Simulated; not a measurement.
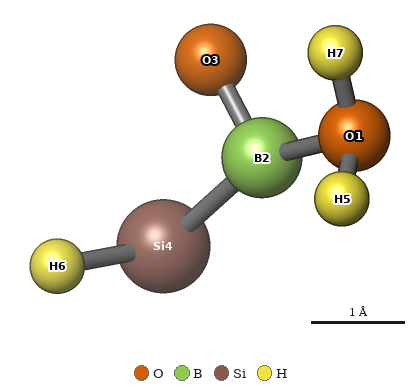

Fig. 1: The structure as given in the input (ball-and-stick view, seen at a tilt; atoms are numbered from 1 in the order of the input).

BSiH$_{3}$O$_{2}$: geometry relaxation

BSiH$_{3}$O$_{2}$, computed with RKS PBE0-D4/def2-TZVP.

Figures and captions count atoms from 1; the log counts them from 0 in places.

**Log**
```
Functional definition: PBE0
  name "PBE0"
  cite "Adamo & Barone, J. Chem. Phys. 110, 6158 (1999) doi:10.1063/1.478522"
  cite "Perdew, Burke & Ernzerhof, Phys. Rev. Lett. 77, 3865 (1996) doi:10.1103/PhysRevLett.77.3865"
  parent pbe
  parameter a = 0.25
  parameter kappa = 0.804
  parameter beta = 0.06672455060314922
  exchange = (1 - a)*pbe_x(kappa = kappa, mu = beta*pi^2/3) + a*exact_x
  correlation = pbe_c(beta = beta)
871 factors; their error is unknown
mean field evaluation 1: about -12680.7151 eV, gradient 6.7e1 eV
mean field evaluation 2: about -12638.8226 eV, gradient 1.5e2 eV
mean field evaluation 4: about -12688.7917 eV, gradient 1.2e1 eV
mean field evaluation 8: about -12689.0237 eV, gradient 1.9e-1 eV
mean field evaluation 16: about -12689.0645 eV, gradient 1.6e-4 eV
mean field -12689.06451798 eV, -466.3145200788 hartree, gradient 3.3e-5 eV, S^2 0.000000; 0 other end points of the search recorded, 0 dependent functions left out
the calculation of the forces begins
reference -12689.06454589 eV, -466.3145211045 hartree; 19, 19 occupied and 129, 129 virtual orbitals, 871 factors
relax step   1: F+E_penalty+E_count = -12689.16920568 eV  Δ(F+E_penalty+E_count) = +0.000e0 eV  max|allowed force component| = 6.242e-1 eV/Å  Δτ_max = 0.0000 Å  (28 SCF iters, accepted)
these checks for a lower state are left out or cut short: starts, cluster_reference, orbital_swaps, neighbouring_geometries, increment
871 factors; their error is unknown
mean field -12689.08808043 eV, -466.3153859829 hartree, gradient 2.6e-5 eV, S^2 0.000000; 0 other end points of the search recorded, 0 dependent functions left out
[... from here on the field's lines of each further geometry are left out, up to the last ...]
relax step   2: F+E_penalty+E_count = -12689.19284307 eV  Δ(F+E_penalty+E_count) = -2.364e-2 eV  max|allowed force component| = 2.517e-1 eV/Å  Δτ_max = 0.0187 Å  (32 SCF iters, accepted)
relax step   3: F+E_penalty+E_count = -12689.19906555 eV  Δ(F+E_penalty+E_count) = -6.222e-3 eV  max|allowed force component| = 1.438e-1 eV/Å  Δτ_max = 0.0127 Å  (31 SCF iters, accepted)
relax step   4: F+E_penalty+E_count = -12689.20221767 eV  Δ(F+E_penalty+E_count) = -3.152e-3 eV  max|allowed force component| = 1.826e-1 eV/Å  Δτ_max = 0.0172 Å  (32 SCF iters, accepted)
relax step   5: F+E_penalty+E_count = -12689.20886477 eV  Δ(F+E_penalty+E_count) = -6.647e-3 eV  max|allowed force component| = 1.697e-1 eV/Å  Δτ_max = 0.0712 Å  (29 SCF iters, accepted)
relax step   6: F+E_penalty+E_count = -12689.21098657 eV  Δ(F+E_penalty+E_count) = -2.122e-3 eV  max|allowed force component| = 8.154e-2 eV/Å  Δτ_max = 0.0136 Å  (32 SCF iters, accepted)
relax step   7: F+E_penalty+E_count = -12689.21243070 eV  Δ(F+E_penalty+E_count) = -1.444e-3 eV  max|allowed force component| = 9.900e-2 eV/Å  Δτ_max = 0.0295 Å  (31 SCF iters, accepted)
relax step   8: F+E_penalty+E_count = -12689.21284640 eV  Δ(F+E_penalty+E_count) = -4.157e-4 eV  max|allowed force component| = 2.528e-2 eV/Å  Δτ_max = 0.0055 Å  (33 SCF iters, accepted)
relax step   9: F+E_penalty+E_count = -12689.21301601 eV  Δ(F+E_penalty+E_count) = -1.696e-4 eV  max|allowed force component| = 2.486e-2 eV/Å  Δτ_max = 0.0072 Å  (33 SCF iters, accepted)
relax step  10: F+E_penalty+E_count = -12689.21310730 eV  Δ(F+E_penalty+E_count) = -9.128e-5 eV  max|allowed force component| = 1.871e-2 eV/Å  Δτ_max = 0.0071 Å  (32 SCF iters, accepted)
relax step  11: F+E_penalty+E_count = -12689.21311753 eV  Δ(F+E_penalty+E_count) = -1.023e-5 eV  max|allowed force component| = 5.784e-3 eV/Å  Δτ_max = 0.0011 Å  (33 SCF iters, accepted)
relax step  12: F+E_penalty+E_count = -12689.21311624 eV  Δ(F+E_penalty+E_count) = +1.292e-6 eV  max|allowed force component| = 6.601e-3 eV/Å  Δτ_max = 0.0019 Å  (33 SCF iters, rejected (line search))
the calculation of the forces begins
reference -12689.10965375 eV, -466.3161787879 hartree; 19, 19 occupied and 129, 129 virtual orbitals, 871 factors
relax step  13: F+E_penalty+E_count = -12689.21311953 eV  Δ(F+E_penalty+E_count) = -1.996e-6 eV  max|allowed force component| = 1.215e-3 eV/Å  Δτ_max = 0.0009 Å  (33 SCF iters, accepted)
```

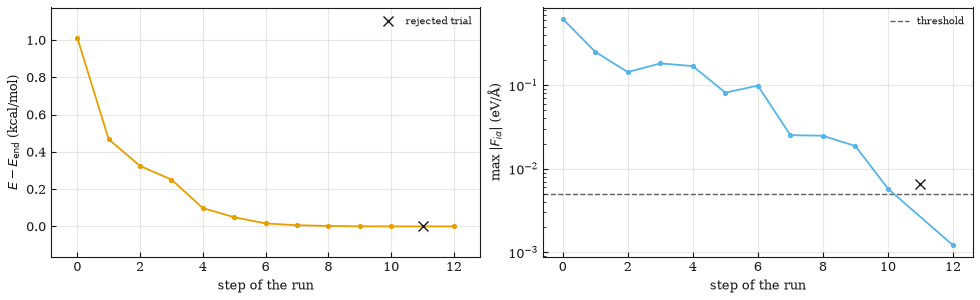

Fig. 2: Progress of the relaxation, step by step (the first geometry is step 0 here and step 1 in the log).

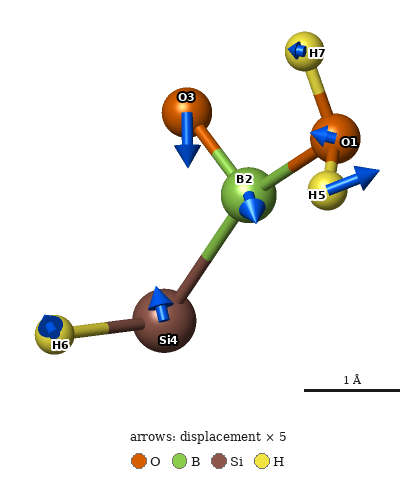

Fig. 3: The starting structure with the displacements as blue arrows, magnified 5 times (ball-and-stick view, seen at a tilt). The two geometries are laid on each other by the best rigid fit. The largest moves after the best rigid fit, 0.12 Å, are those of O3 and H5. By element the largest moves are H 0.12 Å, O 0.12 Å, B 0.09 Å, Si 0.08 Å. Among the contacts that change: O1–B2 1.609 → 1.556 Å, Si4–H6 1.559 → 1.536 Å, B2–Si4 1.967 → 1.945 Å, O1–H7 0.991 → 0.975 Å. Among the angles that change: O1–B2–Si4 159.5° → 167.8°, O3–B2–Si4 85.2° → 77.1°, B2–O1–H5 110.9° → 115.2°. After 12 geometry steps the energy has fallen by 1.01 kcal/mol. Largest force component: 0.62 eV/Å at the start, 0.0012 eV/Å at the end. The line search rejected the trial step at point 11 (counted from 0) and went back. (Atoms are counted from 1 in the order of the input.)

```
871 factors; their error is unknown
mean field -12689.10962622 eV, -466.3161777761 hartree, gradient 2.6e-5 eV, S^2 0.000000; 1 other end points of the search recorded, 0 dependent functions left out
the calculation of the forces begins
reference -12689.10965375 eV, -466.3161787879 hartree; 19, 19 occupied and 129, 129 virtual orbitals, 871 factors
Total energy: -12689.21314706 eV, -466.3199820968 hartree
Atom 0 at    -1.629228    -0.717337    -0.974921 Å, force     0.000045     0.001215    -0.000299 eV/Å
Atom 1 at    -0.320547    -0.348462    -0.217765 Å, force     0.000675    -0.000754     0.000687 eV/Å
Atom 2 at     0.004484    -1.152199     0.724684 Å, force    -0.000400    -0.000079    -0.000403 eV/Å
Atom 3 at     1.307117     0.447379     0.488796 Å, force    -0.000145     0.000047    -0.000224 eV/Å
Atom 4 at    -2.147863     0.035255    -1.290514 Å, force    -0.000132    -0.000544     0.000040 eV/Å
Atom 5 at     0.492767     1.349737     1.427731 Å, force    -0.000104     0.000247    -0.000004 eV/Å
Atom 6 at    -2.169552    -1.342373    -0.456619 Å, force     0.000061    -0.000132     0.000204 eV/Å
Dipole moment:    -1.416243    -0.101741    -0.664777 e Å
```

**Trajectory as extended XYZ (Å, eV, eV/Å), 13 frames, from step=1 to step=13**
```
7
Properties=species:S:1:pos:R:3:forces:R:3 step=1 energy=-12689.16921
O    -1.6194   -0.7240   -1.0289   -0.6242   0.2369   0.4810
B    -0.2875   -0.4227   -0.1780    0.1848  -0.3886   0.4553
O    -0.0368   -1.2573    0.7598   -0.0730   0.5333  -0.5191
Si    1.3253    0.5125    0.4494   -0.4786  -0.0267   0.1286
H    -2.1235    0.1029   -1.1953    0.3562  -0.5605   0.0430
H     0.4574    1.4041    1.3882    0.1826  -0.1934  -0.2002
H    -2.1784   -1.3435   -0.4939    0.4521   0.3989  -0.3886
7
Properties=species:S:1:pos:R:3:forces:R:3 step=2 energy=-12689.19284
O    -1.6177   -0.7179   -1.0193   -0.1756   0.1182   0.2517
B    -0.2886   -0.4197   -0.1753    0.0215  -0.1014   0.0741
O    -0.0385   -1.2484    0.7570    0.0245   0.1796  -0.1399
Si    1.3137    0.5100    0.4494   -0.2081  -0.0784   0.0273
H    -2.1199    0.0959   -1.1953    0.1237  -0.1668  -0.0317
H     0.4551    1.3882    1.3785    0.0522  -0.0485  -0.0491
H    -2.1670   -1.3360   -0.4936    0.1617   0.0974  -0.1324
7
Properties=species:S:1:pos:R:3:forces:R:3 step=3 energy=-12689.19907
O    -1.6169   -0.7129   -1.0076    0.0749   0.0607   0.1035
B    -0.2907   -0.4159   -0.1749   -0.1192   0.0414  -0.1438
O    -0.0330   -1.2415    0.7535    0.0707  -0.0087   0.0572
Si    1.3031    0.5050    0.4482   -0.0010  -0.0642   0.0070
H    -2.1180    0.0905   -1.2066    0.0056   0.0146  -0.0506
H     0.4545    1.3782    1.3780   -0.0144   0.0154   0.0186
H    -2.1619   -1.3314   -0.4892   -0.0165  -0.0592   0.0081
7
Properties=species:S:1:pos:R:3:forces:R:3 step=4 energy=-12689.20222
O    -1.6174   -0.7104   -0.9975    0.1134   0.0268   0.0617
B    -0.2950   -0.4092   -0.1767   -0.1437   0.0656  -0.1826
O    -0.0235   -1.2330    0.7502    0.0670  -0.0390   0.0825
Si    1.2995    0.4992    0.4489    0.0571  -0.0462   0.0156
H    -2.1184    0.0850   -1.2229   -0.0153   0.0354  -0.0360
H     0.4554    1.3705    1.3828   -0.0218   0.0278   0.0316
H    -2.1635   -1.3302   -0.4834   -0.0567  -0.0704   0.0271
7
Properties=species:S:1:pos:R:3:forces:R:3 step=5 energy=-12689.20887
O    -1.6228   -0.7096   -0.9647   -0.0617   0.1571  -0.1321
B    -0.3136   -0.3794   -0.1932   -0.0850   0.0715  -0.0897
O     0.0107   -1.1920    0.7355    0.0180  -0.0315   0.0282
Si    1.2925    0.4780    0.4570    0.1330  -0.0027   0.0480
H    -2.1235    0.0571   -1.2882    0.1021  -0.1697   0.0977
H     0.4722    1.3476    1.4163   -0.0220   0.0277   0.0125
H    -2.1783   -1.3298   -0.4614   -0.0844  -0.0525   0.0354
7
Properties=species:S:1:pos:R:3:forces:R:3 step=6 energy=-12689.21099
O    -1.6247   -0.7110   -0.9646   -0.0563   0.0408  -0.0473
B    -0.3182   -0.3701   -0.1942   -0.0065   0.0376  -0.0815
O     0.0157   -1.1854    0.7306   -0.0066  -0.0022   0.0339
Si    1.2981    0.4698    0.4663    0.0510   0.0026   0.0226
H    -2.1265    0.0515   -1.2887    0.0414  -0.0683   0.0454
H     0.4754    1.3508    1.4161   -0.0002   0.0051   0.0204
H    -2.1826   -1.3337   -0.4640   -0.0229  -0.0155   0.0066
7
Properties=species:S:1:pos:R:3:forces:R:3 step=7 energy=-12689.21243
O    -1.6303   -0.7184   -0.9680   -0.0022  -0.0990   0.0353
B    -0.3204   -0.3551   -0.2125    0.0162  -0.0018   0.0498
O     0.0151   -1.1560    0.7285   -0.0100   0.0128  -0.0445
Si    1.3057    0.4589    0.4782   -0.0213  -0.0095   0.0237
H    -2.1356    0.0358   -1.2955   -0.0452   0.0731  -0.0328
H     0.4908    1.3463    1.4329    0.0108   0.0004  -0.0240
H    -2.1881   -1.3396   -0.4621    0.0517   0.0240  -0.0076
7
Properties=species:S:1:pos:R:3:forces:R:3 step=8 energy=-12689.21285
O    -1.6306   -0.7184   -0.9699   -0.0052  -0.0138   0.0022
B    -0.3214   -0.3530   -0.2110    0.0070   0.0118  -0.0085
O     0.0126   -1.1581    0.7258    0.0002  -0.0038   0.0134
Si    1.3064    0.4558    0.4826   -0.0178  -0.0070   0.0012
H    -2.1395    0.0366   -1.2942   -0.0123   0.0108  -0.0044
H     0.4930    1.3508    1.4304    0.0027  -0.0074  -0.0058
H    -2.1834   -1.3417   -0.4623    0.0253   0.0094   0.0019
7
Properties=species:S:1:pos:R:3:forces:R:3 step=9 energy=-12689.21302
O    -1.6300   -0.7178   -0.9723    0.0056   0.0214  -0.0084
B    -0.3216   -0.3503   -0.2123    0.0098  -0.0234   0.0103
O     0.0091   -1.1567    0.7259   -0.0112   0.0249  -0.0188
Si    1.3067    0.4524    0.4848   -0.0074  -0.0054  -0.0007
H    -2.1435    0.0364   -1.2930    0.0020  -0.0121   0.0065
H     0.4929    1.3500    1.4285    0.0007  -0.0005   0.0029
H    -2.1765   -1.3420   -0.4602    0.0006  -0.0049   0.0082
7
Properties=species:S:1:pos:R:3:forces:R:3 step=10 energy=-12689.21311
O    -1.6294   -0.7177   -0.9749    0.0059   0.0181  -0.0065
B    -0.3210   -0.3484   -0.2164   -0.0064   0.0079  -0.0187
O     0.0049   -1.1526    0.7247    0.0026  -0.0117   0.0146
Si    1.3069    0.4483    0.4880    0.0048  -0.0006  -0.0020
H    -2.1474    0.0351   -1.2915    0.0035  -0.0097   0.0047
H     0.4935    1.3495    1.4283   -0.0027   0.0026   0.0031
H    -2.1702   -1.3422   -0.4568   -0.0076  -0.0067   0.0048
7
Properties=species:S:1:pos:R:3:forces:R:3 step=11 energy=-12689.21312
O    -1.6294   -0.7176   -0.9751    0.0036   0.0058  -0.0011
B    -0.3207   -0.3483   -0.2175   -0.0022  -0.0015  -0.0012
O     0.0045   -1.1523    0.7246   -0.0005   0.0003   0.0000
Si    1.3069    0.4478    0.4886    0.0037  -0.0009  -0.0010
H    -2.1479    0.0349   -1.2911    0.0003  -0.0022   0.0011
H     0.4934    1.3497    1.4284   -0.0024   0.0012   0.0008
H    -2.1697   -1.3422   -0.4564   -0.0025  -0.0025   0.0014
7
Properties=species:S:1:pos:R:3:forces:R:3 step=12 energy=-12689.21312 accepted=F
O    -1.6291   -0.7172   -0.9749   -0.0011  -0.0003   0.0009
B    -0.3207   -0.3485   -0.2177    0.0066   0.0032  -0.0023
O     0.0048   -1.1522    0.7247   -0.0033  -0.0027   0.0019
Si    1.3072    0.4468    0.4892   -0.0027   0.0015  -0.0019
H    -2.1479    0.0357   -1.2899    0.0002  -0.0007  -0.0001
H     0.4923    1.3500    1.4269    0.0010  -0.0005   0.0014
H    -2.1693   -1.3426   -0.4569   -0.0008  -0.0004   0.0001
7
Properties=species:S:1:pos:R:3:forces:R:3 step=13 energy=-12689.21312
O    -1.6292   -0.7173   -0.9749    0.0000   0.0012  -0.0003
B    -0.3205   -0.3485   -0.2178    0.0007  -0.0008   0.0007
O     0.0045   -1.1522    0.7247   -0.0004  -0.0001  -0.0004
Si    1.3071    0.4474    0.4888   -0.0001   0.0000  -0.0002
H    -2.1479    0.0353   -1.2905   -0.0001  -0.0005   0.0000
H     0.4928    1.3497    1.4277   -0.0001   0.0002   0.0000
H    -2.1696   -1.3424   -0.4566    0.0001  -0.0001   0.0002
```

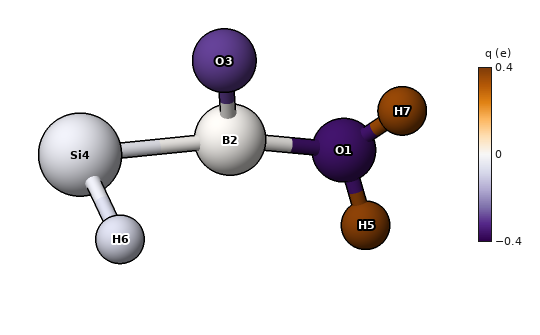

Fig. 4: Mulliken charges, as the colour of each atom (ball-and-stick view, seen at a tilt; atoms are numbered from 1 in the order of the input). By element: O −0.36 to −0.29, B +0.01, Si −0.04 and H −0.07 to +0.38 e.

This output came from the following input.

**Input file**
```yaml
crystal:
  periodic: [false, false, false]
  atoms:
    - {symbol: O, position_ang: [-1.619423, -0.723991, -1.028902]}
    - {symbol: B, position_ang: [-0.287468, -0.422746, -0.177968]}
    - {symbol: O, position_ang: [-0.036814, -1.257345, 0.759803]}
    - {symbol: Si, position_ang: [1.325295, 0.512524, 0.449414]}
    - {symbol: H, position_ang: [-2.123478, 0.102929, -1.195272]}
    - {symbol: H, position_ang: [0.457439, 1.404098, 1.388194]}
    - {symbol: H, position_ang: [-2.178374, -1.343470, -0.493877]}
basis:
  gaussian: {orbitals: def2-TZVP}
hamiltonian: {xc: pbe0, dispersion: d4}
relax: {f_tol: 0.005, max_steps: 200}
```

Command:
```bash
dft run in.yaml --threads 2 --pin off --events-out ev --progress --plain --max-ram 4352MiB
```

**Summary**

| quantity | value |
| --- | --- |
| outcome | converged |
| total energy | −12689.2131 eV |
| mean-field energy | −12689.1097 eV |
| dispersion energy | −0.1035 eV |
| SCF solution under orbital rotations | stable |
| largest force (length of the vector) at the end | 0.001 eV/Å |
| dipole moment | 7.53 D |
| hardware | 2 threads of AMD EPYC, 63 GiB of memory available, shared host |
| wall time | 15 s (CPU time 28 s) |
| peak memory | 0.29 GiB |
